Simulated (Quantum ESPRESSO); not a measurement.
**Magnetic state of SmC2 from several starts**

A self-consistent run ends on one state, which hangs on the start. Several orders of SmC2 are started in Quantum ESPRESSO and their energies compared.

Method: PBE with U = 6 eV on Sm f (atomic projectors); plane waves with SSSP 1.3 efficiency PBE potentials, no spin-orbit coupling, in Quantum ESPRESSO 7.5.

**1. Starting point**

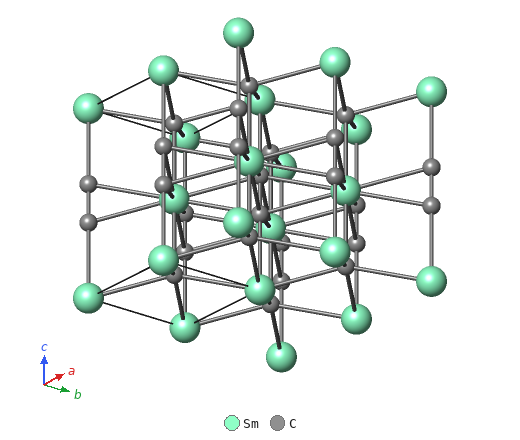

The cell as given, from a free direction (samarium green, carbon grey). 2×2×1 cells are drawn. This picture shows the conventional cell, with its axes. Some periodic images of atoms are drawn too.

Structure file:

```cif
data_structure
_symmetry_space_group_name_H-M 'P 1'
_symmetry_Int_Tables_number 1
_cell_length_a 4.1513
_cell_length_b 4.1513
_cell_length_c 4.1513
_cell_angle_alpha 125.941
_cell_angle_beta 125.941
_cell_angle_gamma 79.985
_cell_volume 45.28
loop_
_atom_site_label
_atom_site_type_symbol
_atom_site_fract_x
_atom_site_fract_y
_atom_site_fract_z
_atom_site_occupancy
Sm1 Sm 0.00000 0.00000 0.00000 1
C2 C 0.60153 0.60153 0.00000 1
C3 C 0.39847 0.39847 0.00000 1
```

The cell comes from Materials Project 2023-11-01, a database of computed structures, and need not be the stable phase.

**2. Start 1: ferro +**

The signs are those of the starting moments on the seeded atoms, the atoms that are given a moment.

The input, pw.in:

```
&CONTROL
  calculation = 'scf'
  prefix = 'pwscf'
  outdir = './tmp'
  pseudo_dir = './pseudo'
  disk_io = 'nowf'
  tprnfor = .true.
  tstress = .true.
/
&SYSTEM
  ibrav = 0
  nat = 3
  ntyp = 2
  ecutwfc = 50
  ecutrho = 400
  nbnd = 22
  occupations = 'smearing'
  smearing = 'fd'
  degauss = 0.00734986
  nspin = 2
  starting_magnetization(1) = 0.3125
  starting_magnetization(2) = 0
/
&ELECTRONS
  conv_thr = 6d-09
  electron_maxstep = 150
  mixing_beta = 0.3
/
ATOMIC_SPECIES
Sm    150.3600 Sm.paw.z_16.atompaw.wentzcovitch.v1.2.upf
C      12.0110 C.pbe-n-kjpaw_psl.1.0.0.UPF
CELL_PARAMETERS bohr
  -3.5651114484    3.5651114484    6.0101748837
   3.5651114484   -3.5651114484    6.0101748837
   3.5651114484    3.5651114484   -6.0101748837
ATOMIC_POSITIONS crystal
Sm      0.0000000000    0.0000000000    0.0000000000
C       0.6015261200    0.6015261200    0.0000000000
C       0.3984738800    0.3984738800    0.0000000000
K_POINTS automatic
10 10 10 0 0 0
HUBBARD {atomic}
U Sm-4f 6.0000
```

Started as:

```
$ OMP_NUM_THREADS=1 mpirun -n 4 pw.x -nk 4 -in pw.in > pw.out
```

Output:

```text
Program PWSCF v.7.5 starts

     file Sm.paw.z_16.atompaw.wentzcovitch.v1.2.upf: wavefunction(s)  6S 0P 5D 0D 4F 0F renormalized
     file C.pbe-n-kjpaw_psl.1.0.0.UPF: wavefunction(s)  2S 2P renormalized
     Message from routine setup:
     using ibrav=0 with symmetry is DISCOURAGED, use correct ibrav instead

     K-points division:     npool     =       4
     Subspace diagonalization in iterative solution of the eigenvalue problem:

     G-vector sticks info
     --------------------
     sticks:   dense  smooth     PW     G-vecs:    dense   smooth      PW
     Sum        1915     965    341                41267    14607    3089

     Using Slab Decomposition

     bravais-lattice index     =            0
     lattice parameter (alat)  =       7.8449  a.u.
     unit-cell volume          =     305.5578 (a.u.)^3
     number of atoms/cell      =            3
     number of atomic types    =            2
     number of electrons       =        24.00
     number of Kohn-Sham states=           22
     kinetic-energy cutoff     =      50.0000  Ry
     charge density cutoff     =     400.0000  Ry
     scf convergence threshold =      6.0E-09
     mixing beta               =       0.3000
     number of iterations used =            8  plain     mixing
     Exchange-correlation= SLA  PW   PBX  PBC
                           (   1   4   3   4   0   0   0)
     Hubbard projectors: atomic
     Hubbard parameters of DFT+U (Dudarev formulation) in eV:
     U(Sm-4f) =  6.0000

     Internal variables: lda_plus_u =T, lda_plus_u_kind = 0

     Internal variables: orbital_resolved =F, hub_pot_fix =F, apply_U = F

     celldm(1)=   7.844886  celldm(2)=   0.000000  celldm(3)=   0.000000
     celldm(4)=   0.000000  celldm(5)=   0.000000  celldm(6)=   0.000000

     crystal axes: (cart. coord. in units of alat)
               a(1) = (  -0.454450   0.454450   0.766126 )
               a(2) = (   0.454450  -0.454450   0.766126 )
               a(3) = (   0.454450   0.454450  -0.766126 )

     reciprocal axes: (cart. coord. in units 2 pi/alat)
               b(1) = (  0.000000  1.100230  0.652634 )
               b(2) = (  1.100230  0.000000  0.652634 )
               b(3) = (  1.100230  1.100230  0.000000 )

     PseudoPot. # 1 for Sm read from file:
     Sm.paw.z_16.atompaw.wentzcovitch.v1.2.upf
     Pseudo is Projector augmented-wave + core cor, Zval = 16.0
     Generated using ATOMPAW code
     Shape of augmentation charge: BESSEL
     Using radial grid of 1107 points,  8 beta functions with:
                l(1) =   0
                l(2) =   0
                l(3) =   1
                l(4) =   1
                l(5) =   2
                l(6) =   2
                l(7) =   3
                l(8) =   3
     Q(r) pseudized with 0 coefficients

     PseudoPot. # 2 for C  read from file:
     C.pbe-n-kjpaw_psl.1.0.0.UPF
     Pseudo is Projector augmented-wave + core cor, Zval =  4.0
     Generated using "atomic" code by A. Dal Corso  v.5.1
     Shape of augmentation charge: PSQ
     Using radial grid of 1073 points,  4 beta functions with:
                l(1) =   0
                l(2) =   0
                l(3) =   1
                l(4) =   1
     Q(r) pseudized with 0 coefficients

     atomic species   valence    mass     pseudopotential
     Sm               16.00   150.36000     Sm( 1.00)
     C                 4.00    12.01100     C ( 1.00)

     Starting magnetic structure
     atomic species   magnetization
     Sm              0.312
     C               0.000

     16 Sym. Ops., with inversion, found

   Cartesian axes

     site n.     atom                  positions (alat units)
         1        Sm     tau(   1) = (   0.0000000   0.0000000   0.0000000  )
         2        C      tau(   2) = (  -0.0000000  -0.0000000   0.9216901  )
         3        C      tau(   3) = (  -0.0000000  -0.0000000   0.6105628  )

     number of k points=   102  Fermi-Dirac smearing, width (Ry)=  0.0073

     Number of k-points >= 100: set verbosity='high' to print them.

     Dense  grid:    41267 G-vectors     FFT dimensions: (  50,  50,  50)

     Smooth grid:    14607 G-vectors     FFT dimensions: (  36,  36,  36)

     Check: negative core charge=   -0.000004
     Generating pointlists ...
     new r_m :   0.2519 (alat units)  1.9758 (a.u.) for type    1
     new r_m :   0.1283 (alat units)  1.0068 (a.u.) for type    2

     Initial potential from superposition of free atoms

     starting charge      23.9943, renormalised to      24.0000

     STARTING HUBBARD OCCUPATIONS:

     =================== HUBBARD OCCUPATIONS ===================
     ------------------------ ATOM    1 ------------------------
     Tr[ns(  1)] (up, down, total) =   5.00000  0.00000  5.00000
     Atomic magnetic moment for atom   1 =   5.00000
     [... lines left out ...]
     Number of occupied Hubbard levels =    5.0000

     Atomic wfc used for Hubbard projectors are NOT orthogonalized

     Starting wfcs are   40 randomized atomic wfcs
     Checking if some PAW data can be deallocated...

     Self-consistent Calculation

     iteration #  1     ecut=    50.00 Ry     beta= 0.30
     Davidson diagonalization with overlap
     ethr =  1.00E-02,  avg # of iterations =  2.0

     =================== HUBBARD OCCUPATIONS ===================
     ------------------------ ATOM    1 ------------------------
     Tr[ns(  1)] (up, down, total) =   5.96331  0.02578  5.98909
     Atomic magnetic moment for atom   1 =   5.93752
     [... lines left out ...]
     Number of occupied Hubbard levels =    5.9891

     total energy              =    -640.86445217 Ry
     estimated scf accuracy    <       0.74337257 Ry

     total magnetization       =     6.00 Bohr mag/cell
     absolute magnetization    =     6.14 Bohr mag/cell

     iteration #  2     ecut=    50.00 Ry     beta= 0.30
     Davidson diagonalization with overlap
     ethr =  3.10E-03,  avg # of iterations =  1.5

     total energy              =    -640.97776358 Ry
     estimated scf accuracy    <       0.30763520 Ry

     total magnetization       =     5.71 Bohr mag/cell
     absolute magnetization    =     5.78 Bohr mag/cell

     iteration #  3     ecut=    50.00 Ry     beta= 0.30
     Davidson diagonalization with overlap
     ethr =  1.28E-03,  avg # of iterations =  1.6

     total energy              =    -641.04870891 Ry
     estimated scf accuracy    <       0.19180403 Ry

     total magnetization       =     5.96 Bohr mag/cell
     absolute magnetization    =     6.13 Bohr mag/cell

     [... further iterations left out ...]

     iteration # 12     ecut=    50.00 Ry     beta= 0.30
     Davidson diagonalization with overlap
     ethr =  5.94E-08,  avg # of iterations =  2.0

     total energy              =    -641.11063147 Ry
     estimated scf accuracy    <       0.00000521 Ry

     total magnetization       =     5.74 Bohr mag/cell
     absolute magnetization    =     5.84 Bohr mag/cell

     iteration # 13     ecut=    50.00 Ry     beta= 0.30
     Davidson diagonalization with overlap
     ethr =  2.17E-08,  avg # of iterations =  2.1

     total energy              =    -641.11063243 Ry
     estimated scf accuracy    <       0.00000050 Ry

     total magnetization       =     5.73 Bohr mag/cell
     absolute magnetization    =     5.83 Bohr mag/cell

     iteration # 14     ecut=    50.00 Ry     beta= 0.30
     Davidson diagonalization with overlap
     ethr =  2.06E-09,  avg # of iterations =  2.6

     total energy              =    -641.11063256 Ry
     estimated scf accuracy    <       0.00000013 Ry

     total magnetization       =     5.73 Bohr mag/cell
     absolute magnetization    =     5.84 Bohr mag/cell

     iteration # 15     ecut=    50.00 Ry     beta= 0.30
     Davidson diagonalization with overlap
     ethr =  5.54E-10,  avg # of iterations =  2.0

     Magnetic moment per site  (integrated on atomic sphere of radius R)
     atom   1 (R=0.252)  charge= 12.5863  magn=  5.4651
     atom   2 (R=0.128)  charge=  1.2980  magn= -0.0131
     atom   3 (R=0.128)  charge=  1.2980  magn= -0.0131

     End of self-consistent calculation

     =================== HUBBARD OCCUPATIONS ===================
     ------------------------ ATOM    1 ------------------------
     Tr[ns(  1)] (up, down, total) =   5.67908  0.02771  5.70679
     Atomic magnetic moment for atom   1 =   5.65137
     [... lines left out ...]
     Number of occupied Hubbard levels =    5.7068

     Number of k-points >= 100: set verbosity='high' to print the bands.

     the Fermi energy is    10.9802 ev

!    total energy              =    -641.11063260 Ry
     total all-electron energy =      -756.638828 Ry
     estimated scf accuracy    <          5.0E-09 Ry
     smearing contrib. (-TS)   =      -0.00494885 Ry
     internal energy E=F+TS    =    -641.10568375 Ry

     The total energy is F=E-TS. E is the sum of the following terms:
     one-electron contribution =     -49.18297952 Ry
     hartree contribution      =      44.35617005 Ry
     xc contribution           =     -28.09837769 Ry
     ewald contribution        =    -147.02542580 Ry
     Hubbard energy            =       0.07430143 Ry
     one-center paw contrib.   =    -461.22937223 Ry

     total magnetization       =     5.73 Bohr mag/cell
     absolute magnetization    =     5.84 Bohr mag/cell

     convergence has been achieved in  15 iterations

     Forces acting on atoms (cartesian axes, Ry/au):

     atom    1 type  1   force =    -0.00000000   -0.00000000   -0.00000000
     atom    2 type  2   force =     0.00000000    0.00000000   -0.06504701
     atom    3 type  2   force =    -0.00000000   -0.00000000    0.06504701

     Total force =     0.091990     Total SCF correction =     0.000011

     Computing stress (Cartesian axis) and pressure

          total   stress  (Ry/bohr**3)                   (kbar)     P=      109.56
   0.00079175  -0.00000000  -0.00000000          116.47       -0.00       -0.00
  -0.00000000   0.00079175  -0.00000000           -0.00      116.47       -0.00
  -0.00000000  -0.00000000   0.00065074           -0.00       -0.00       95.73

=------------------------------------------------------------------------------=
   JOB DONE.
=------------------------------------------------------------------------------=
```

It took 68 s on 4 MPI ranks of Arm Neoverse V2, shared host; peak memory 0.83 GiB; 4.5 min of CPU time.

Spin moment in the atom's sphere by atom:

```csv
atom,spin moment in the atom's sphere (μB)
Sm1,5.47
C2,-0.01
C3,-0.01
```

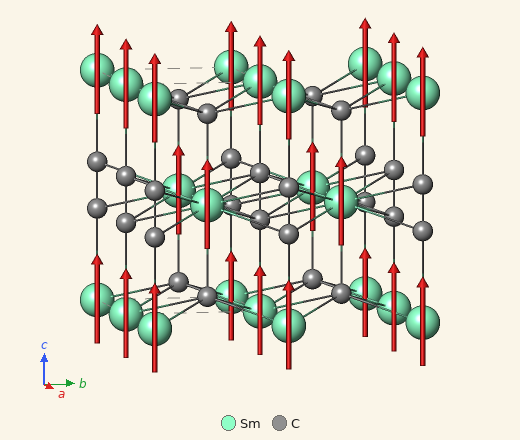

Spin moment in the atom's sphere as arrows, the longest 5.47 μB. Up and down stand for the sign. Arrows give size and sign along the axis of quantisation, drawn up and down the page. 2×2×1 conventional cells are drawn. Some periodic images of atoms are drawn too.

Numbers from this step:

```
smearing term TS       : 0.06733 eV
pressure               : 10.96 GPa
magnetization          : 5.734 μB
absolute magnetization : 5.836 μB
final state            : ferromagnetic
```

**3. Run 2 (antiferro q=(0,1/2,0) +−)**

The cell is doubled to 6 atoms to hold this order. The wavevector q is in fractions of the reciprocal vectors of the crystal's primitive cell, as the cells of these inputs are built from it; moments change sign between cells as cos(2π q·R).

The input, pw.in:

```
&CONTROL
  calculation = 'scf'
  prefix = 'pwscf'
  outdir = './tmp'
  pseudo_dir = './pseudo'
  disk_io = 'nowf'
  tprnfor = .true.
  tstress = .true.
/
&SYSTEM
  ibrav = 0
  nat = 6
  ntyp = 3
  ecutwfc = 50
  ecutrho = 400
  nbnd = 34
  occupations = 'smearing'
  smearing = 'fd'
  degauss = 0.00734986
  nspin = 2
  starting_magnetization(1) = 0.3125
  starting_magnetization(2) = -0.3125
  starting_magnetization(3) = 0
/
&ELECTRONS
  conv_thr = 1.2d-08
  electron_maxstep = 150
  mixing_beta = 0.3
/
ATOMIC_SPECIES
Sm1   150.3600 Sm.paw.z_16.atompaw.wentzcovitch.v1.2.upf
Sm2   150.3600 Sm.paw.z_16.atompaw.wentzcovitch.v1.2.upf
C      12.0110 C.pbe-n-kjpaw_psl.1.0.0.UPF
CELL_PARAMETERS bohr
  -3.5651114484    3.5651114484    6.0101748837
   7.1302228967   -7.1302228967   12.0203497674
   3.5651114484    3.5651114484   -6.0101748837
ATOMIC_POSITIONS crystal
Sm1     0.0000000000    0.0000000000    0.0000000000
Sm2     0.0000000000    0.5000000000    0.0000000000
C       0.6015261200    0.3007630600    0.0000000000
C       0.6015261200    0.8007630600    0.0000000000
C       0.3984738800    0.1992369400    0.0000000000
C       0.3984738800    0.6992369400    0.0000000000
K_POINTS automatic
10 5 10 0 0 0
HUBBARD {atomic}
U Sm1-4f 6.0000
U Sm2-4f 6.0000
```

Output:

```text
     [... lines left out ...]
Program PWSCF v.7.5 starts
     [... lines left out ...]
     number of atoms/cell      =            6
     [... lines left out ...]
     number of electrons       =        48.00
     number of Kohn-Sham states=           34
     kinetic-energy cutoff     =      50.0000  Ry
     charge density cutoff     =     400.0000  Ry
     scf convergence threshold =      1.2E-08
     [... lines left out ...]
      4 Sym. Ops., with inversion, found
     [... lines left out ...]
     number of k points=   141  Fermi-Dirac smearing, width (Ry)=  0.0073
     [... lines left out ...]
     iteration # 71     ecut=    50.00 Ry     beta= 0.30
     [... lines left out ...]
[key lines of the parts left out:]
total energy              =   -1282.24935140 Ry
total magnetization       =     0.49 Bohr mag/cell
```

Elapsed: 23 min, on 4 MPI ranks; peak memory 2 GiB.

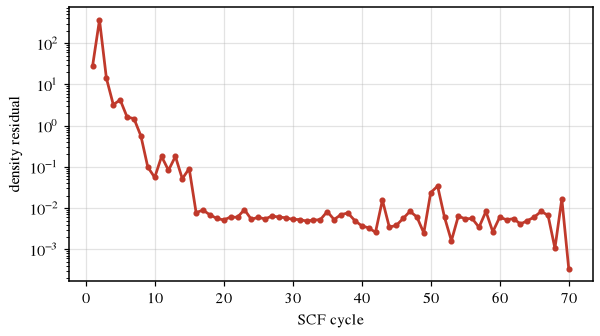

Residual by cycle in this run.

The run was cut off at its time limit.

After 70 cycles the residual stands at 3.4e-4.

**4. Start 3: antiferro q=(1/2,1/2,1/2) +−**

This order needs a doubled cell of 6 atoms.

The input, pw.in:

```
&CONTROL
  calculation = 'scf'
  prefix = 'pwscf'
  outdir = './tmp'
  pseudo_dir = './pseudo'
  disk_io = 'nowf'
  tprnfor = .true.
  tstress = .true.
/
&SYSTEM
  ibrav = 0
  nat = 6
  ntyp = 3
  ecutwfc = 50
  ecutrho = 400
  nbnd = 34
  occupations = 'smearing'
  smearing = 'fd'
  degauss = 0.00734986
  nspin = 2
  starting_magnetization(1) = 0.3125
  starting_magnetization(2) = -0.3125
  starting_magnetization(3) = 0
/
&ELECTRONS
  conv_thr = 1.2d-08
  electron_maxstep = 150
  mixing_beta = 0.3
/
ATOMIC_SPECIES
Sm1   150.3600 Sm.paw.z_16.atompaw.wentzcovitch.v1.2.upf
Sm2   150.3600 Sm.paw.z_16.atompaw.wentzcovitch.v1.2.upf
C      12.0110 C.pbe-n-kjpaw_psl.1.0.0.UPF
CELL_PARAMETERS bohr
  -7.1302228967    7.1302228967   12.0203497674
   0.0000000000    0.0000000000   12.0203497674
   0.0000000000    7.1302228967    0.0000000000
ATOMIC_POSITIONS crystal
Sm1     0.0000000000    0.0000000000    0.0000000000
Sm2     0.5000000000    0.0000000000    0.0000000000
C       0.0000000000    0.6015261200    0.0000000000
C       0.5000000000    0.6015261200    0.0000000000
C       0.0000000000    0.3984738800    0.0000000000
C       0.5000000000    0.3984738800    0.0000000000
K_POINTS automatic
5 10 10 0 0 0
HUBBARD {atomic}
U Sm1-4f 6.0000
U Sm2-4f 6.0000
```

Output:

```text
     [... lines left out ...]
Program PWSCF v.7.5 starts
     [... lines left out ...]
     number of atoms/cell      =            6
     [... lines left out ...]
     number of electrons       =        48.00
     number of Kohn-Sham states=           34
     kinetic-energy cutoff     =      50.0000  Ry
     charge density cutoff     =     400.0000  Ry
     scf convergence threshold =      1.2E-08
     [... lines left out ...]
     16 Sym. Ops., with inversion, found
     [... lines left out ...]
     number of k points=    63  Fermi-Dirac smearing, width (Ry)=  0.0073
     [... lines left out ...]
     iteration # 20     ecut=    50.00 Ry     beta= 0.30
     [... lines left out ...]
     Magnetic moment per site  (integrated on atomic sphere of radius R)
     atom   1 (R=0.126)  charge= 12.5856  magn=  5.4636
     atom   2 (R=0.126)  charge= 12.5855  magn= -5.4635
     atom   3 (R=0.064)  charge=  1.2971  magn=  0.0059
     atom   4 (R=0.064)  charge=  1.2971  magn= -0.0059
     atom   5 (R=0.064)  charge=  1.2971  magn=  0.0059
     atom   6 (R=0.064)  charge=  1.2971  magn= -0.0059
     [... lines left out ...]
     Tr[ns(  1)] (up, down, total) =   5.67877  0.02816  5.70693
     [... lines left out ...]
     Tr[ns(  2)] (up, down, total) =   0.02816  5.67868  5.70684
     [... lines left out ...]
     the Fermi energy is    10.9653 ev
!    total energy              =   -1282.22166898 Ry
     [... lines left out ...]
     estimated scf accuracy    <          6.6E-09 Ry
     smearing contrib. (-TS)   =      -0.00995929 Ry
     [... lines left out ...]
     total magnetization       =     0.00 Bohr mag/cell
     absolute magnetization    =    11.58 Bohr mag/cell
     convergence has been achieved in  20 iterations
     [... lines left out ...]
     Total force =     0.130299     Total SCF correction =     0.000070
     [... lines left out ...]
          total   stress  (Ry/bohr**3)                   (kbar)     P=      108.45
     [... lines left out ...]
```

Elapsed: 4.9 min, on 4 MPI ranks; peak memory 1.6 GiB.

Spin moment in the atom's sphere by atom:

```csv
atom,spin moment in the atom's sphere (μB)
Sm1,5.46
Sm2,-5.46
C3,0.01
C4,-0.01
C5,0.01
C6,-0.01
```

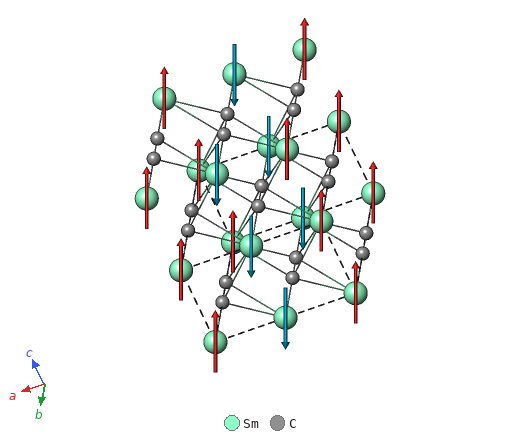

Spin moment in the atom's sphere as arrows, the longest 5.46 μB. Up and down stand for the sign. Arrows give size and sign along the axis of quantisation, drawn up and down the page. The two directions have two colours. 1×1×2 cells are drawn. Some periodic images of atoms are drawn too.

Numbers from this step:

```yaml
smearing_term_ts: 0.1355 eV
pressure: 10.84 GPa
magnetization: 0 μB
absolute_magnetization: 11.58 μB
final_state: antiferromagnetic
```

(Part 1 of 2 ends here.)

[Logs and program files are shortened in this print: banners, set-up blocks, solver, clock and traceback lines can be left out without a mark of their own.]

[Logs are printed without paths, hosts, clocks, repeated set-up lines and the standing remarks that a program may print on its own settings, such as how far it seeks lower states.]

[Hosts, paths, dates, database ids (printed as entryN), source tags and the programs' standing remarks are cut or masked in the printed files.]

[Where a cell is said to come from a database of computed structures, the database is the Materials Project.]
